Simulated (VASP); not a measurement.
# CdCu₂SnS₄: electron bands, by element

CdCu₂SnS₄ in the tetragonal space group I4̄2m, with a = 5.464 Å and c = 10.686 Å. Computed with LDA in VASP (8 × 8 × 8 k-points). The size of the dots shows how much of each state lies on each element, as shares of the weight projected on atoms.

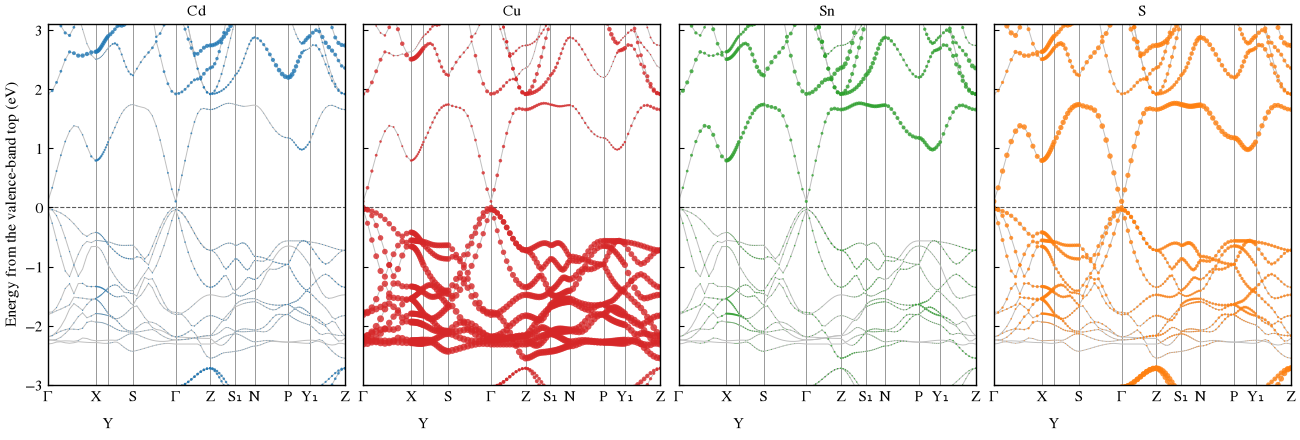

At the valence-band top, at Γ, 54 % of the weight lies on Cu, 41 % on S, 3 % on Sn and 2 % on Cd. At the conduction-band bottom, at Γ, 55 % of the weight lies on S, 19 % on Sn, 15 % on Cu and 11 % on Cd. Both band edges lie at Γ on this path. The gap is 0.10 eV and direct on this path, to within 0.01 eV. The run leaves out spin–orbit coupling, which for Sn splits and shifts bands noticeably. The structure is taken as given: this run doesn't tell whether it is the form that the compound takes at room conditions.

Cost of the run (VASP, SCF and bands, LDA, CdCu2SnS4, 8 atoms, k-mesh 8×8×8, cutoff 400 eV): 2.2 min of wall time on 8 MPI ranks of AMD EPYC 9R45 (Zen 5), shared host.
